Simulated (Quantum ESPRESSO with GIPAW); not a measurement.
# ¹⁹F powder pattern of CaClF at rest

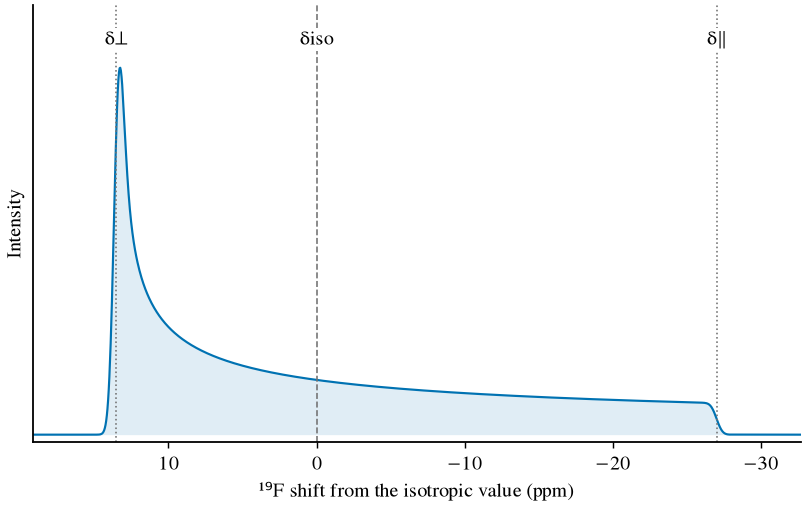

CaClF, tetragonal, space group P4/nmm (No. 129). The magnetic shielding tensors come from a GIPAW calculation (PBE, Quantum ESPRESSO), after the atoms had been relaxed in the given cell. The plot shows what the F site would give in a powder that doesn't spin, from the shielding tensor alone; couplings to other nuclei are left out, and 0.74 ppm of broadening is added. No reference line is used, so all values count from the isotropic shift.

Each F atom has four Ca at 2.36 Å. Two of the three principal shifts coincide, so the pattern has one high edge at δ⊥ = 13.5 ppm, where the field lies across the unique axis, and runs out at δ∥ = −27.0 ppm, where it lies along it. Far more crystallites have the axis across the field than along it, which is why the edge at δ⊥ is the high one. The span is 40.5 ppm and the skew 1.00. Fast spinning at the magic angle would gather all this into one line at zero, the mean of the three.

Measured cost of this study's runs, whether or not they are used above (PBE, CaClF, 6 atoms, k-mesh 4×4×3, cutoff 55 Ry), all on 2 MPI ranks of Arm Neoverse V2, shared host:

| program | run | wall time |
| --- | --- | --- |
| Quantum ESPRESSO's pw.x | SCF | 50 s |
| Quantum ESPRESSO's gipaw.x | NMR shieldings | 5.6 min |

Each time is that of one step. Some steps read the files of earlier runs, which need not all be listed here.

[This study's Quantum ESPRESSO runs used a patched development version (8.0dev).]
